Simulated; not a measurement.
The input:

```
crystal:
  lattice:
    - [4.0265600847, 0.0, 0.0]
    - [-2.0132800424, 3.4871033232, 0.0]
    - [0.0, 0.0, 36.7211901288]
  atoms:
    - { symbol: Se, position: [0.0, 0.0, 0.4266547739] }
    - { symbol: In, position: [0.6666666667, 0.3333333333, 0.4619360802] }
    - { symbol: In, position: [0.6666666667, 0.3333333333, 0.5380362293] }
    - { symbol: Se, position: [0.0, 0.0, 0.5733174808] }
  periodic: [true, true, false]
basis:
  ecutwfc: 420
kpoints:
  mp_grid: { grid: [12, 12, 1] }
  band_path:
    path:
      - [0, 0, 0]
      - [0.5, 0, 0]
      - [0.3333333333333, 0.3333333333333, 0]
      - [0, 0, 0]
    npoints: 16
hamiltonian:
  xc: pbe
  dispersion: d3bj
scf:
  occupations: { method: gaussian, width: 0.02 }
output:
  forces: true
  stress: true
  eigenvalues: true
  populations: true
  write_density: true
  write_potential: true
  elf: true
  volumetric_format: npy
magnetization:
  noncollinear: true
  spin_orbit: true
```

Run as:
```bash
dft run input.yaml --threads 2 --pin off --max-ram 5120MiB --backend cpu --events-out ev --progress --plain --runs-dir out
```

What does the potential across the slab give for the band edges against vacuum?

From the vacuum level at the right face the ionisation potential is 5.96 eV and the electron affinity 4.35 eV; the left face gives the same. The slab's gap, their difference before rounding, is 1.60 eV. The two vacuum levels agree, so the slab has no net dipole along its normal. The outermost atoms are 5.4 Å apart, which leaves 31.3 Å of vacuum in a cell 36.7 Å high.

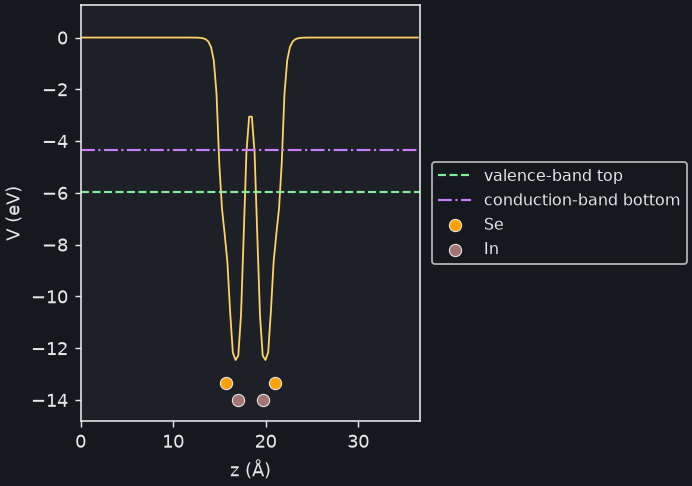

Plane-averaged electrostatic potential energy of an electron across the slab; circles at the bottom mark the heights of the atoms.

Timing: the PBE+D3(BJ) single point with spin-orbit coupling behind this (4 atoms in its input) took 2.7 min on 2 threads of Intel Xeon 6975P-C (Granite Rapids), with a peak memory of 2.7 GiB. The host was shared with other jobs. The program was a development build.
